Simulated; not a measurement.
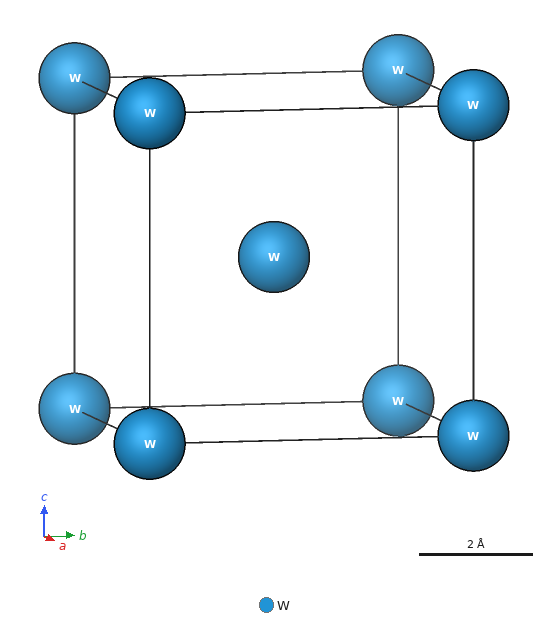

Figure 1. The structure (ball-and-stick view of the cell 2 times as large as that of the calculation, set on its symmetry axes, seen slightly off an axis).

**Run report: W, single-point calculation**

The run: single-point calculation of W (Im-3m, 1 atom in the cell). Method and program: DFT, LDA, plane waves, PAW, no spin polarisation.

The structure derives from an entry of the Crystallography Open Database. Some settings of this run were made unusual or wrong on purpose.

### The input
```yaml
crystal:
  lattice:
    - [-2.94815435, 2.94815435, 2.94815435]
    - [2.94815435, -2.94815435, 2.94815435]
    - [2.94815435, 2.94815435, -2.94815435]
  atoms:
    - { symbol: W, position: [0.0, 0.0, 0.0] }
basis:
  ecutwfc: 420
kpoints:
  mp_grid: { grid: [20, 20, 20] }
hamiltonian:
  xc: lda
scf:
  occupations: { method: fermi_dirac, width: 0.15 }
  max_iter: 75
output:
  forces: true
  eigenvalues: true
  stress: true
```

Run on 1 thread of Intel Xeon (Granite Rapids), 32 GiB of memory available, shared host.

Launch command:
```bash
dft run input.yaml --threads 1 --pin off --max-ram 3072MiB --backend cpu --events-out ev --progress --plain --runs-dir out
```

### The program's output
```
Engine: dft, x86_64-unknown-linux-gnu
Pseudopotentials: kind: paw
Pseudopotential: W, paw, valence charge 14, recommended cutoff 420 eV (normal), W.paw
Functional definition: SPW92
  exchange = slater_x
  correlation = pw_c
Crystal: 1 atoms, lattice volume = 102.497 Å³
Basis set: ecut = 420 eV, 1985 PW (Γ)
Bands: 11, of which v1, the nominal top of the filled ones, is band 7 counted from 1 (6 counted from 0)
Symmetry: 48 space group operations
Space group: Im-3m (ITA 229), of the structure as read, at distance tolerance 4.7e-5 Å
k-points: 256 of 8000
Non-local potential: W, projectors of the file, l = 0: 3, l = 1: 2, l = 2: 2, l = 3: 1
PAW form: soft (Blöchl's): semilocal exchange-correlation on the pseudo side does not see the compensation charge
PAW frozen core: W, regenerated for the run's functional, and the local potential with it (the file was generated under x = pbe(κ = 0.804, μ = 0.2195149727645171), c = pbe(β = 0.06672455060314922))
PAW one-centre angular grid: W, 590 points (default); XC on 64 Gauss nodes
Initial density: superposition of atomic densities (neutral atoms: chi_scale 0, normalization atom), corrected by the library's trained network
Initial wavefunctions: pseudopotential atomic-orbital guess
Functional: x = slater, c = lda
SCF iter   1: F=—  HF=-10118.635794 eV  |F-HF|=—  |Δ(HF+E_count)|=         —  Δρ=3.24e-3  dr2=9.33e-3  ethr=1.77e-3  ⟨swp⟩=3.7  Hψ=13983  notcnv=0
preconditioner: auto → LDOS  [metal: Δε(μ)=0.001 eV  Ē_g=1.226 eV  σ=0.150 eV  W_gap=0.00  n_scr=12 (ndim 8)  ℏωp=9.0 eV  f_vac=0.181  D(μ)=13.95/eV (n_scr^D=200)  β→1.0]
SCF iter   2: F=—  HF=-10118.634862 eV  |F-HF|=—  |Δ(HF+E_count)|=   9.32e-4  Δρ=7.14e-4  dr2=6.61e-4  ethr=6.67e-5  ⟨swp⟩=2.1  Hψ=7021  notcnv=0
SCF iter   3: F=—  HF=-10118.634855 eV  |F-HF|=—  |Δ(HF+E_count)|=   7.26e-6  Δρ=3.46e-4  dr2=2.41e-4  ethr=4.72e-6  ⟨swp⟩=2.2  Hψ=3907  notcnv=0
SCF iter   4: F=—  HF=-10118.634791 eV  |F-HF|=—  |Δ(HF+E_count)|=   6.44e-5  Δρ=1.17e-4  dr2=2.65e-5  ethr=1.72e-6  ⟨swp⟩=3.0  Hψ=5809  notcnv=0
SCF iter   5: F=—  HF=-10118.634783 eV  |F-HF|=—  |Δ(HF+E_count)|=   7.48e-6  Δρ=3.01e-5  dr2=2.23e-6  ethr=1.89e-7  ⟨swp⟩=2.5  Hψ=4355  notcnv=0
SCF iter   6: F=-10118.634783 eV  HF=-10118.634783 eV  |F-HF|=5.90e-9  |Δ(HF+E_count)|=   3.46e-8  Δρ=5.65e-6  dr2=1.68e-8  ethr=7.14e-10  ⟨swp⟩=3.1  Hψ=13108  notcnv=0
SCF 1 converged in 6 iterations: F = -10118.634783 eV  dr2 = 1.68e-8
  greatest PAW one-centre occupation: 1.000 electrons in one spin orbital (limit 2), on the W atom at site 0 (counted from 0), in its partial waves of l = 0
```

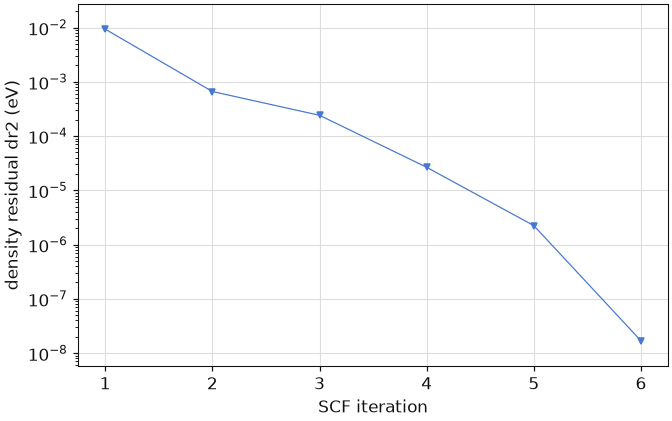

Figure 2. Convergence of the self-consistent field: density residual dr2 against the SCF iteration. The residual falls at every step.

```
SCF converged after 6 iterations
Free energy (F): -10118.634783 eV
Harris-Foulkes:  -10118.634783 eV  (|F-HF|=5.90e-9)
Internal energy: -10117.715818 eV  (E = F + TS)
E sigma→0 (E₀):  -10118.175301 eV
Entropy (-TS):   -0.918965 eV (-918.965 meV/atom)
Fermi energy:    -0.350743 eV
--- Per-component energies (eV) ---
  E_band       = -388.385250
  E_kinetic    = 434.172441
  E_local      = -1781.901408  (includes V_loc(G=0)·N_el)
  E_nonlocal   = 14.128234
  E_hartree    = 648.766672
  E_xc         = -251.936253
  E_vxc        = -222.103817  (∫ρ·V_xc dr)
  E_paw        = -8310.249803  (= ΣΔE_a)
  E_vpaw       = -130.210851  (= ΣTr[D̂ρ^β])
  E_aug_tail   = -0.000065  (compensation charges beyond the density's cutoff)
  E_ewald      = -870.978788
  E_core_change = 0.283153  (= ΣΔE_core)
  E_smearing   = -0.918965  (= −TS)
  E_closure    = 0.000000  (closes the sum)
  Σ components = -10118.634783   (vs F -10118.634783, Δ=0.00e0)
--- Forces (eV/Å), atoms counted from 1 ---
  atom   1  W      0.00000000    -0.00000000     0.00000000
  max |Σ_I F_I| component: 4.21e-30 eV/Å
--- Stress (GPa, compression-positive) ---
       -2.117667      -0.000000      -0.000000
        0.000000      -2.117667      -0.000000
       -0.000000       0.000000      -2.117667
  P = ⅓ Tr σ = -2.1177 GPa (-21.177 kbar)
--- Band table (eV; the first three rows and the last of 256) ---
  k-point 0: bands = ["-74.9097", "-39.0295", "-39.0295", "-39.0295", "-2.5695", "-0.3990", "-0.3990", "-0.3990", "-0.2067", "-0.2067", "5.7740"]
  k-point 1: bands = ["-74.9097", "-39.0295", "-39.0295", "-39.0295", "-2.5502", "-0.4014", "-0.3980", "-0.3920", "-0.2092", "-0.2067", "5.5014"]
  k-point 2: bands = ["-74.9097", "-39.0296", "-39.0295", "-39.0295", "-2.4929", "-0.4084", "-0.3952", "-0.3713", "-0.2160", "-0.2065", "4.9655"]
  k-point 255: bands = ["-74.9097", "-39.0298", "-39.0298", "-39.0298", "-0.5389", "-0.5389", "-0.5193", "-0.1022", "-0.1022", "-0.1022", "2.8028"]
```

### What the run reported

- outcome: converged
- space group (tolerance 0.01 Å): Im-3m (229)
- electrons treated: 14
- free energy: −10118.6348 eV
- Fermi energy: −0.351 eV
- gap on the k-point mesh: none (metallic)
- pressure: −2.12 GPa
- largest force (length of the vector): under 0.001 eV/Å
- wall time: 6.1 s
- peak memory: 0.57 GiB

### Diagnosis

This input holds a deliberate fault: a lattice typed in bohr (`crystal.lattice`). Numbers in bohr are read as ångström, so the cell is 1.89 times too large and the atoms hardly bond. The program still converged, but the numbers can't be taken as results for the intended system. Results for this metal are sensitive to the k-point mesh.
